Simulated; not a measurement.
# Preparing SiO2 (P3_221) as a host crystal

Aim: the runs on the perfect crystal SiO2 (P3_221) that a defect calculation needs first.

Calculated with an electronic-structure code; plane-wave PAW DFT, PBEsol; relaxation of the host's cell and atoms, in the first sound run; inputs show where later runs differ.

## (1) Starting point

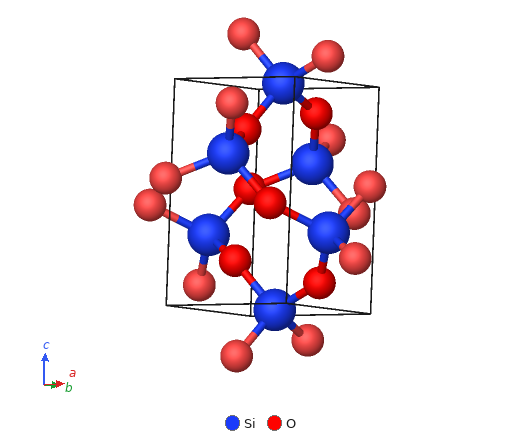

The cell as given, from a free direction (silicon blue, oxygen red). Some periodic images of atoms are drawn too.

## (2) Host cell relaxation

Cell and atoms are relaxed together, until forces and stress fall under their thresholds.

cell/input.yaml

```yaml
crystal:
  lattice:
    - [4.9165578, 0.0, 0.0]
    - [-2.4582789, 4.257864, 0.0]
    - [0.0, 0.0, 5.4316253]
  atoms:
    - { symbol: Si, position: [0.0, 0.46879823, 0.33333333] }
    - { symbol: Si, position: [0.53120177, 0.53120177, 0.0] }
    - { symbol: Si, position: [0.46879823, 0.0, 0.66666667] }
    - { symbol: O, position: [0.14453836, 0.73143979, 0.5478196] }
    - { symbol: O, position: [0.58690143, 0.85546164, 0.88115293] }
    - { symbol: O, position: [0.26856021, 0.41309857, 0.21448627] }
    - { symbol: O, position: [0.41309857, 0.26856021, 0.78551373] }
    - { symbol: O, position: [0.85546164, 0.58690143, 0.11884707] }
    - { symbol: O, position: [0.73143979, 0.14453836, 0.4521804] }
basis:
  ecutwfc: 420
  xc_grid: 2
hamiltonian:
  xc: pbesol
kpoints:
  mp_grid: { grid: [7, 7, 5] }
scf:
  occupations: { method: fixed }
  max_iter: 100
relax:
  f_tol: 0.005
  max_steps: 60
  cell: {}
output:
  forces: true
  stress: true
checkpoint:
  write: "../cell.run"
  compress: false
  write_wavefunctions: false
  write_every: 100000
```

On the command line:

```console
$ dft run input.yaml --threads 8 --pin off --max-ram 22609MiB --backend cpu --events-out ev --progress --plain --runs-dir out
```

Numbers of over 12 decimals in the logs are rounded to 6 here.

What it wrote:

```text
[... repeated set-up lines and file paths are left out, and long positions are rounded to six places ...]
Engine: dft, aarch64-unknown-linux-gnu
Pseudopotentials: kind: paw
Pseudopotential: Si, paw, valence charge 4, recommended cutoff 420 eV (normal), Si.paw
Pseudopotential: O, paw, valence charge 6, recommended cutoff 420 eV (normal), O.paw
Functional definition: PBEsol
  exchange = pbesol_x
  correlation = pbesol_c
Crystal: 9 atoms, lattice volume = 113.706 Å³
Basis set: ecut = 420 eV, 2209 PW (Γ), exchange–correlation on 72×72×80 points (8 copies of the dense FFT grid, shifted against one another)
Bands: 33, of which v1, the nominal top of the filled ones, is band 24 counted from 1 (23 counted from 0)
Symmetry: 6 space group operations
Space group: P3221 (ITA 154), of the structure as read, at distance tolerance 4.8e-5 Å
k-points: 32 of 245 (time reversal used)
Non-local potential: Si, projectors of the file, l = 0: 2, l = 1: 2, l = 2: 2
Non-local potential: O, projectors of the file, l = 0: 2, l = 1: 2, l = 2: 1
PAW form: soft (Blöchl's): semilocal exchange-correlation on the pseudo side does not see the compensation charge
PAW frozen core: Si, regenerated for the run's functional, and the local potential with it (the file was generated under x = pbe(κ = 0.804, μ = 0.219515), c = pbe(β = 0.066725))
PAW frozen core: O, regenerated for the run's functional, and the local potential with it (the file was generated under x = pbe(κ = 0.804, μ = 0.219515), c = pbe(β = 0.066725))
PAW one-centre angular grid: Si, 110 points (default); XC on 64 Gauss nodes
PAW one-centre angular grid: O, 110 points (default); XC on 64 Gauss nodes
Initial density: superposition of atomic densities (neutral atoms: chi_scale 0, normalization atom), corrected by the library's trained network
Initial wavefunctions: pseudopotential atomic-orbital guess
Functional: x = pbesol(κ = 0.804, μ = 0.123457), c = pbesol(β = 0.046)
SCF iter   1: F=—  HF=-5239.863798 eV  |F-HF|=—  |Δ(HF+E_count)|=         —  Δρ=1.22e-2  dr2=1.29e-1  ethr=1.77e-3  ⟨swp⟩=5.0  Hψ=4832  notcnv=0  defer=198
preconditioner: auto → Resta (q_TF=auto, 2.363 Å⁻¹)  ε∞=3.1  [insulator: Δε(μ)=5.722 eV  Ē_g=16.741 eV  n_scr=22 (ndim 8)  ℏωp=24.1 eV  f_vac=0.112  ε∞_Penn≈3.1]
SCF iter   2: F=—  HF=-5239.827016 eV  |F-HF|=—  |Δ(HF+E_count)|=   3.68e-2  Δρ=1.68e-3  dr2=1.20e-3  ethr=2.69e-4  ⟨swp⟩=2.0  Hψ=1880  notcnv=0  defer=223
SCF iter   3: F=—  HF=-5239.827363 eV  |F-HF|=—  |Δ(HF+E_count)|=   3.46e-4  Δρ=7.73e-4  dr2=4.44e-4  ethr=2.50e-6  ⟨swp⟩=2.0  Hψ=1623  notcnv=0  defer=191
automatic band count: iteration 3 solves 32 bands in place of 33: the levels show a gap, and the empty bands left out lie too high to hold charge; the band table lists the bands solved (type scf.n_extra_bands for more)
SCF iter   4: F=—  HF=-5239.827607 eV  |F-HF|=—  |Δ(HF+E_count)|=   2.44e-4  Δρ=1.64e-4  dr2=2.88e-5  ethr=9.26e-7  ⟨swp⟩=2.2  Hψ=1463  notcnv=0  defer=191
SCF iter   5: F=—  HF=-5239.827629 eV  |F-HF|=—  |Δ(HF+E_count)|=   2.24e-5  Δρ=2.34e-5  dr2=9.55e-7  ethr=5.99e-8  ⟨swp⟩=3.0  Hψ=2062  notcnv=0  defer=133
SCF iter   6: F=-5239.827631 eV  HF=-5239.827631 eV  |F-HF|=4.96e-8  |Δ(HF+E_count)|=   2.29e-6  Δρ=3.70e-6  dr2=1.56e-8  ethr=2.08e-10  ⟨swp⟩=5.0  Hψ=3886  notcnv=0
SCF 1 converged in 6 iterations: F = -5239.827631 eV  dr2 = 1.56e-8
  greatest PAW one-centre occupation: 0.861 electrons in one spin orbital (limit 2), on the O atom at site 8 (counted from 0), in its partial waves of l = 0
relax step   1: F+E_penalty+E_count = -5239.82763138 eV  Δ(F+E_penalty+E_count) = +0.000e0 eV  max|allowed force component| = 1.524e-1 eV/Å  Δτ_max = 0.0000 Å  P = +2.643 GPa  Ω = 113.706 Å³  (6 SCF iters, dr2 threshold 1.00e-7 eV, accepted)
[... the SCF cycles and remarks between the steps are left out from here to the last step ...]
relax step   2: F+E_penalty+E_count = -5239.83403458 eV  Δ(F+E_penalty+E_count) = -6.403e-3 eV  max|allowed force component| = 9.408e-2 eV/Å  Δτ_max = 0.0022 Å  P = +1.367 GPa  Ω = 114.480 Å³  energy of the carried Pulay correction = -3.079e-3 eV  (5 SCF iters, dr2 threshold 9.00e-7 eV, accepted)
relax step   3: F+E_penalty+E_count = -5239.83463795 eV  Δ(F+E_penalty+E_count) = -6.034e-4 eV  max|allowed force component| = 2.805e-2 eV/Å  Δτ_max = 0.0032 Å  P = -0.009 GPa  Ω = 115.320 Å³  energy of the carried Pulay correction = -6.399e-3 eV  (5 SCF iters, dr2 threshold 9.00e-7 eV, accepted)
relax step   4: F+E_penalty+E_count = -5239.83556762 eV  Δ(F+E_penalty+E_count) = -9.297e-4 eV  max|allowed force component| = 3.042e-3 eV/Å  Δτ_max = 0.0031 Å  P = -0.002 GPa  Ω = 115.157 Å³  energy of the carried Pulay correction = -5.754e-3 eV  (5 SCF iters, dr2 threshold 4.92e-8 eV, accepted)
relax step   5: F+E_penalty+E_count = -5239.84152492 eV  Δ(F+E_penalty+E_count) = -5.957e-3 eV  max|allowed force component| = 2.867e-3 eV/Å  Δτ_max = 0.0000 Å  P = +0.096 GPa  Ω = 115.157 Å³  stress off target by 1.10e-1 GPa  SCF on the basis re-selected at this cell (its energy is not comparable with the rows above)  (5 SCF iters)
relax step   6: F+E_penalty+E_count = -5239.84075248 eV  Δ(F+E_penalty+E_count) = +7.724e-4 eV  max|allowed force component| = 1.356e-3 eV/Å  Δτ_max = 0.0038 Å  P = +0.013 GPa  Ω = 115.368 Å³  energy of the carried Pulay correction = -8.471e-4 eV  (5 SCF iters, dr2 threshold 3.02e-8 eV, accepted)
iter 1 solved again at ethr=4.07e-8 eV; its pass at ethr=3.10e-3 eV (dr2=1.95e-5 eV) is discarded
SCF iter   1: F=—  HF=-5239.841769 eV  |F-HF|=—  |Δ(HF+E_count)|=         —  Δρ=1.98e-5  dr2=7.47e-8  ethr=4.07e-8  ⟨swp⟩=3.1  Hψ=7680  notcnv=0  defer=223
SCF iter   2: F=—  HF=-5239.841763 eV  |F-HF|=—  |Δ(HF+E_count)|=   6.10e-6  Δρ=9.33e-6  dr2=2.09e-8  ethr=1.56e-10  ⟨swp⟩=2.0  Hψ=1746  notcnv=0  defer=209
SCF iter   3: F=—  HF=-5239.841763 eV  |F-HF|=—  |Δ(HF+E_count)|=   3.23e-8  Δρ=3.04e-6  dr2=2.90e-9  ethr=4.36e-11  ⟨swp⟩=2.9  Hψ=1733  notcnv=0  defer=209
SCF iter   4: F=—  HF=-5239.841763 eV  |F-HF|=—  |Δ(HF+E_count)|=   4.04e-9  Δρ=3.52e-7  dr2=2.36e-10  ethr=6.04e-12  ⟨swp⟩=2.0  Hψ=1502  notcnv=0  defer=209
SCF iter   5: F=-5239.841763 eV  HF=-5239.841763 eV  |F-HF|=0.00e0  |Δ(HF+E_count)|=  3.38e-10  Δρ=1.09e-7  dr2=8.85e-12  ethr=1.00e-12  ⟨swp⟩=4.6  Hψ=3509  notcnv=0
SCF 7 converged in 5 iterations: F = -5239.841763 eV  dr2 = 8.85e-12
relax step   7: F+E_penalty+E_count = -5239.84176272 eV  Δ(F+E_penalty+E_count) = -1.010e-3 eV  max|allowed force component| = 1.352e-3 eV/Å  Δτ_max = 0.0000 Å  P = +0.019 GPa  Ω = 115.368 Å³  stress off target by 2.33e-2 GPa  SCF on the basis re-selected at this cell (its energy is not comparable with the rows above)  (5 SCF iters)
basis re-selected at this cell: Δ(F+E_penalty+E_count) = -1.010e-3 eV, ΔP = +0.007 GPa vs the last step (what re-selecting the basis moved, of the pressure what is left beyond the Pulay correction that the steps carried, after the strain that the cell walked [...]
SCF converged after 5 iterations
Free energy (F): -5239.841763 eV
Harris-Foulkes:  -5239.841763 eV  (|F-HF|=0.00e0)
Internal energy: -5239.841763 eV  (E = F + TS)
E sigma→0 (E₀):  -5239.841763 eV
Fermi energy:    2.269101 eV
--- Per-component energies (eV) ---
  E_band       = -215.530652
  E_kinetic    = 1202.287778
  E_local      = -2960.256818  (includes V_loc(G=0)·N_el)
  E_nonlocal   = 362.864752
  E_hartree    = 1057.406013
  E_xc         = -604.454264
  E_vxc        = -705.759895  (∫ρ·V_xc dr)
  E_paw        = -2417.623747  (= ΣΔE_a)
  E_vpaw       = -229.494190  (= ΣTr[D̂ρ^β])
  E_aug_tail   = 0.015587  (compensation charges beyond the density's cutoff)
  E_ewald      = -1880.387474
  E_core_change = 0.306409  (= ΣΔE_core)
  E_smearing   = -0.000000  (= −TS)
  E_closure    = 0.000000  (closes the sum)
  Σ components = -5239.841763   (vs F -5239.841763, Δ=0.00e0)
--- Forces (eV/Å), atoms counted from 1 ---
  atom   1  Si     0.00067624    -0.00117129     0.00000000
  atom   2  Si     0.00067624     0.00117129    -0.00000000
  atom   3  Si    -0.00135249     0.00000000    -0.00000000
  atom   4  O     -0.00022591     0.00042427    -0.00075860
  atom   5  O      0.00048038    -0.00001649    -0.00075860
  atom   6  O     -0.00025447    -0.00040777    -0.00075860
  atom   7  O     -0.00022591    -0.00042427     0.00075860
  atom   8  O     -0.00025447     0.00040777     0.00075860
  atom   9  O      0.00048038     0.00001649     0.00075860
  max |Σ_I F_I| component: 7.80e-17 eV/Å
--- Stress (GPa, compression-positive) ---
        0.023332       0.000000       0.000000
        0.000000       0.023332       0.000000
        0.000000       0.000000       0.011484
  P = ⅓ Tr σ = 0.0194 GPa (0.194 kbar)
--- Relaxed structure (5 steps of the walk, 5 accepted, 2 SCFs on fresh bases) ---
  F+E_penalty+E_count = -5239.84176272 eV   max|allowed force component| = 1.352e-3 eV/Å   (the final SCF, on the basis selected at the relaxed cell)
  cell:  # Å, volume = 115.3680 Å³
    - [4.947987, -2.3262016327328566e-18, 0]
    - [-2.473993, 4.285082, 0]
    - [0, 0, 5.441239]
  atoms:
    - { symbol: Si, position: [2.7755575615628914e-17, 0.470374, 0.333333] }
    - { symbol: Si, position: [0.529626, 0.529626, 0] }
    - { symbol: Si, position: [0.470374, 0, 0.666667] }
    - { symbol: O, position: [0.145608, 0.733065, 0.547806] }
    - { symbol: O, position: [0.587457, 0.854392, 0.881140] }
    - { symbol: O, position: [0.266935, 0.412543, 0.214473] }
    - { symbol: O, position: [0.412543, 0.266935, 0.785527] }
    - { symbol: O, position: [0.854392, 0.587457, 0.118860] }
    - { symbol: O, position: [0.733065, 0.145608, 0.452194] }
```

It took 8.7 s on 8 threads of Arm Neoverse V2, shared host; peak memory 0.5 GiB; 62 s of CPU time.

Relaxation path:

| step | energy less that of the first step (eV) | largest force component (eV/Å) | pressure (GPa) | volume (Å³) |
| --- | --- | --- | --- | --- |
| 1 | 0.0000 | 0.1524 | 2.64 | 113.71 |
| 2 | -0.0064 | 0.0941 | 1.37 | 114.48 |
| 3 | -0.0070 | 0.0280 | -0.01 | 115.32 |
| 4 | -0.0079 | 0.0030 | 0.00 | 115.16 |
| 5 | -0.0139 | 0.0029 | 0.10 | 115.16 |
| 6 | -0.0131 | 0.0014 | 0.01 | 115.37 |
| 7* | -0.0141 | 0.0014 | 0.02 | 115.37 |

Relaxation steps marked * repeat the geometry before them on a plane-wave basis chosen anew for their cell, so energy and pressure can jump there. The log counts 2 steps on a newly chosen plane-wave basis, not all of them marked here; energy and pressure can jump at such steps.

The run keeps the 6 symmetry operations that it works with, so distortions that break them were not tested.

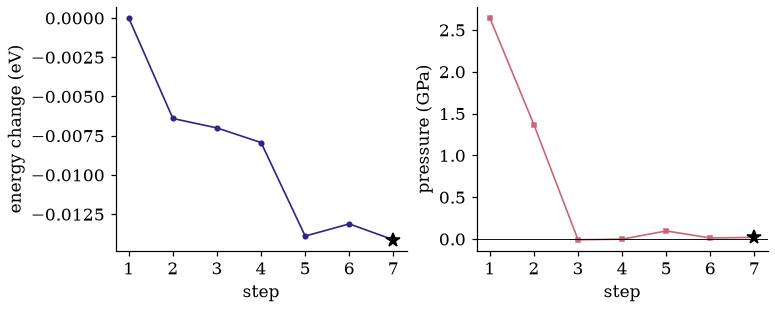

Energy and pressure along the relaxation. Stars mark steps on a basis chosen anew.

| conventional cell, symmetrised | before | after | change |
| --- | --- | --- | --- |
| a (Å) | 4.917 | 4.948 | +0.6 % |
| b (Å) | 4.917 | 4.948 | +0.6 % |
| c (Å) | 5.432 | 5.441 | +0.2 % |
| volume (Å³/atom) | 12.63 | 12.82 | +1.5 % |

Numbers from this step:

- pressure: 0.01938 GPa

The relaxation ends with a largest force component of 0.0014 eV/Å and a pressure of 0.02 GPa.

## (3) Dielectric tensors of the host

The response to a uniform electric field gives the electronic dielectric tensor.

This step: plane-wave PAW DFPT, PBEsol; dielectric tensors, Born charges and zone-centre modes of the host.

eps/input.yaml

```yaml
crystal:
  lattice:
    - [4.947986669, 0.0, 0.0]
    - [-2.4739933345, 4.2850821529, 0.0]
    - [0.0, 0.0, 5.4412392106]
  atoms:
    - { symbol: Si, position: [0.0, 0.4703743106, 0.3333333333] }
    - { symbol: Si, position: [0.5296256894, 0.5296256894, 0.0] }
    - { symbol: Si, position: [0.4703743106, 0.0, 0.6666666667] }
    - { symbol: O, position: [0.1456077969, 0.7330649655, 0.5478064873] }
    - { symbol: O, position: [0.5874571686, 0.8543922031, 0.8811398207] }
    - { symbol: O, position: [0.2669350345, 0.4125428314, 0.214473154] }
    - { symbol: O, position: [0.4125428314, 0.2669350345, 0.785526846] }
    - { symbol: O, position: [0.8543922031, 0.5874571686, 0.1188601793] }
    - { symbol: O, position: [0.7330649655, 0.1456077969, 0.4521935127] }
basis:
  ecutwfc: 420
hamiltonian:
  xc: pbesol
kpoints:
  mp_grid: { grid: [6, 6, 5] }
scf:
  occupations: { method: fixed }
  max_iter: 100
phonons:
  method: dfpt
  dielectric: true
  rigid_motions: translations
```

What it wrote:

```text
[...]
Crystal: 9 atoms, lattice volume = 115.368 Å³
Basis set: ecut = 420 eV, 2221 PW (Γ), exchange–correlation on 72×72×96 points (8 copies of the dense FFT grid, shifted against one another)
Bands: 33, of which v1, the nominal top of the filled ones, is band 24 counted from 1 (23 counted from 0)
Symmetry: 6 space group operations
k-points: 92 of 180 (irreducible under 1 space group operation, time reversal used)
[...]
SCF iter   1: F=—  HF=-5239.878445 eV  |F-HF|=—  |Δ(HF+E_count)|=         —  Δρ=1.22e-2  dr2=1.31e-1  ethr=1.77e-3  ⟨swp⟩=5.0  Hψ=13832  notcnv=0  defer=586
[...]
SCF iter   8: F=-5239.841772 eV  HF=-5239.841772 eV  |F-HF|=4.73e-11  |Δ(HF+E_count)|=   3.49e-9  Δρ=1.39e-7  dr2=1.79e-11  ethr=1.00e-12  ⟨swp⟩=16.7  Hψ=22036  notcnv=0
SCF 1 converged in 8 iterations: F = -5239.841772 eV  dr2 = 1.79e-11
[...]
NSCF: frozen V_eff on 5 k-points
DFPT response loops at Γ: preconditioner auto → none (the input reference at scf.mixing.eps_inf says where Resta's filter doesn't serve); β = 0.50; Broyden in place of MSR1
SCF converged after 8 iterations
Free energy (F): -5239.841772 eV
[...]
Internal energy: -5239.841772 eV  (E = F + TS)
E sigma→0 (E₀):  -5239.841772 eV
Fermi energy:    2.276548 eV
[...]
--- Band table (eV; the first three rows and the last of 92) ---
[...]
[... further k-points left out ...]
--- Phonons (Γ-DFPT): 5 representative perturbations + reference, on 92 of 180 k-points (Σ response iterations 20) ---
  k mesh reduced under 1 symmetry operation, with k and −k counted as one. Each operation leaves every solved perturbation unchanged. A smaller set is not considered because the run solves the response to a homogeneous field
  ASR residual: 6.597e-5 → 0.000e0 eV/Å²; symmetrization residual: 1.645e-5 eV/Å²
  ASR residual per site (eV/Å²): 6.06e-5 6.06e-5 6.60e-5 2.91e-5 2.91e-5 2.91e-5 2.91e-5 2.91e-5 2.91e-5
  Γ frequencies (cm⁻¹): 0.00 0.00 0.00 120.50 120.50 196.33 248.55 248.55 335.48 340.66 370.80 370.80 421.11 421.11 440.75 465.50 674.18 674.18 755.96 775.07 775.07 1043.66 1043.66 1051.23 1060.53 1133.88 1133.88
  ε∞ (high-frequency dielectric tensor):
        2.486023     0.000000     0.000000
        0.000000     2.486023    -0.000000
        0.000000     0.000000     2.518729
  ε⁰ (static dielectric tensor: ions relaxed, cell fixed):
        4.623537    -0.000000     0.000000
       -0.000000     4.623537    -0.000000
        0.000000    -0.000000     4.845188
  ε⁰ − ε∞ (ionic part):
        2.137514    -0.000000     0.000000
       -0.000000     2.137514    -0.000000
        0.000000    -0.000000     2.326458
  softest optical mode at Γ: 120.50 cm⁻¹; the repairs (sum rule, projections) moved no ω² at Γ by more than (2.91 cm⁻¹)²
  Born effective charges Z* (e; rows j = field, columns β = displacement):
    site 0:
         3.49951    0.29367    0.26923
         0.29367    3.16041    0.15544
        -0.23161   -0.13372    3.44869
    site 1:
         3.49951   -0.29367   -0.26923
        -0.29367    3.16041    0.15544
         0.23161   -0.13372    3.44869
    site 2:
         2.99086    0.00000   -0.00000
         0.00000    3.66906   -0.31087
         0.00000    0.26744    3.44869
    site 3:
        -1.30834   -0.53297   -0.35103
        -0.48100   -2.02162   -0.73852
        -0.29071   -0.77790   -1.72434
    site 4:
        -1.40424    0.53637   -0.46406
         0.58833   -1.92572    0.67326
        -0.52833    0.64071   -1.72434
    site 5:
        -2.28236   -0.08135    0.81509
        -0.02938   -1.04760    0.06526
         0.81903    0.13719   -1.72434
    site 6:
        -1.30834    0.53297    0.35103
         0.48100   -2.02162   -0.73852
         0.29071   -0.77790   -1.72434
    site 7:
        -2.28236    0.08135   -0.81509
         0.02938   -1.04760    0.06526
        -0.81903    0.13719   -1.72434
    site 8:
        -1.40424   -0.53637    0.46406
        -0.58833   -1.92572    0.67326
         0.52833    0.64071   -1.72434
  Z* charge neutrality: 9.929e-6 e pre-enforcement
  k-mesh period / interband length: 27.2 Å / 0.98 Å = 27.63 at k = (0.0000, 0.0000, 0.0000), direct gap 6.034 eV — 14 or more, which is no proof of convergence
  optical modes at Γ without the LO–TO term, one row a degenerate level:
      ω (cm⁻¹)  modes    IR ((D/Å)²/amu)
        120.50      2             0.0009
        196.33      1             0.0000
        248.55      2             0.3977
        335.48      1             0.0000
[...]
optical modes at Γ + LO–TO along q̂ = [1.0000, 0.0000, 0.0000]:
      ω (cm⁻¹)  modes    IR ((D/Å)²/amu)
[...]
optical modes at Γ + LO–TO along q̂ = [0.0000, 1.0000, 0.0000]:
      ω (cm⁻¹)  modes    IR ((D/Å)²/amu)
[...]
optical modes at Γ + LO–TO along q̂ = [0.0000, 0.0000, 1.0000]:
      ω (cm⁻¹)  modes    IR ((D/Å)²/amu)
[...]
363.13      1             0.9419
        370.80      2             5.7556
        421.11      2            16.0368
        440.75      1             0.0000
        517.23      1             5.0897
        674.18      2             1.2087
        767.62      1             1.6987
        775.07      2             6.7524
       1043.66      2            84.6488
       1060.53      1             0.0000
       1133.88      2             1.0729
       1212.32      1            53.4485
```

Run time: 56 s. Hardware: 8 threads; peak memory 1.7 GiB; 6.9 min of CPU time.

Electronic dielectric tensor:

```
2.49 0.00 0.00
0.00 2.49 0.00
0.00 0.00 2.52
```

Static dielectric tensor:

```
4.62 0.00 0.00
0.00 4.62 0.00
0.00 0.00 4.85
```

The principal values of the electronic dielectric tensor are 2.49, 2.49 and 2.52. The principal values of the static dielectric tensor are 4.62, 4.62 and 4.85.

## (4) Primitive cell on a dense mesh

A dense mesh gives the host's converged energy, against which the supercell's sampling is tested.

This step: plane-wave PAW DFT, PBEsol; single point of the host's primitive cell on a dense mesh.

dense/input.yaml, as its differences from eps/input.yaml of step 3:

```diff
@@ -17,2 +17,3 @@
   ecutwfc: 420
+  xc_grid: 2
 hamiltonian:
@@ -20,9 +21,5 @@
 kpoints:
-  mp_grid: { grid: [6, 6, 5] }
+  mp_grid: { grid: [7, 7, 5] }
 scf:
-  occupations: { method: fixed }
-  max_iter: 100
-phonons:
-  method: dfpt
-  dielectric: true
-  rigid_motions: translations
+  occupations: { method: fermi_dirac, width: 0.01 }
+  max_iter: 80
```

What it wrote:

```text
[...]
Crystal: 9 atoms, lattice volume = 115.368 Å³
Basis set: ecut = 420 eV, 2221 PW (Γ), exchange–correlation on 72×72×80 points (8 copies of the dense FFT grid, shifted against one another)
Bands: 33, of which v1, the nominal top of the filled ones, is band 24 counted from 1 (23 counted from 0)
Symmetry: 6 space group operations
[...]
k-points: 32 of 245 (time reversal used)
[...]
SCF iter   1: F=—  HF=-5239.876601 eV  |F-HF|=—  |Δ(HF+E_count)|=         —  Δρ=1.20e-2  dr2=1.26e-1  ethr=1.77e-3  ⟨swp⟩=7.0  Hψ=5564  notcnv=0
[...]
SCF iter   6: F=-5239.841763 eV  HF=-5239.841763 eV  |F-HF|=7.88e-8  |Δ(HF+E_count)|=   3.66e-6  Δρ=4.34e-6  dr2=2.89e-8  ethr=2.40e-10  ⟨swp⟩=1.6  Hψ=2871  notcnv=0
SCF 1 converged in 6 iterations: F = -5239.841763 eV  dr2 = 2.89e-8
[...]
SCF converged after 6 iterations
Free energy (F): -5239.841763 eV
[...]
Internal energy: -5239.841763 eV  (E = F + TS)
E sigma→0 (E₀):  -5239.841763 eV
Fermi energy:    5.144334 eV
[...]
```

It took 1.4 s on 8 threads; peak memory 0.47 GiB; 9.9 s of CPU time.

(Part 1 of 3 ends here.)

[Logs are printed without paths, hosts, clocks, repeated set-up lines and the standing remarks that a program may print on its own settings, such as how far it seeks lower states.]

[Hosts, paths, dates, database ids (printed as entryN), source tags and the programs' standing remarks are cut or masked in the printed files.]

[Runs of the host that timed out are not shown.]

[For some hosts the program warned that the k-mesh of the response run may be too coarse for force constants and the static dielectric constant; such warnings are not always shown.]
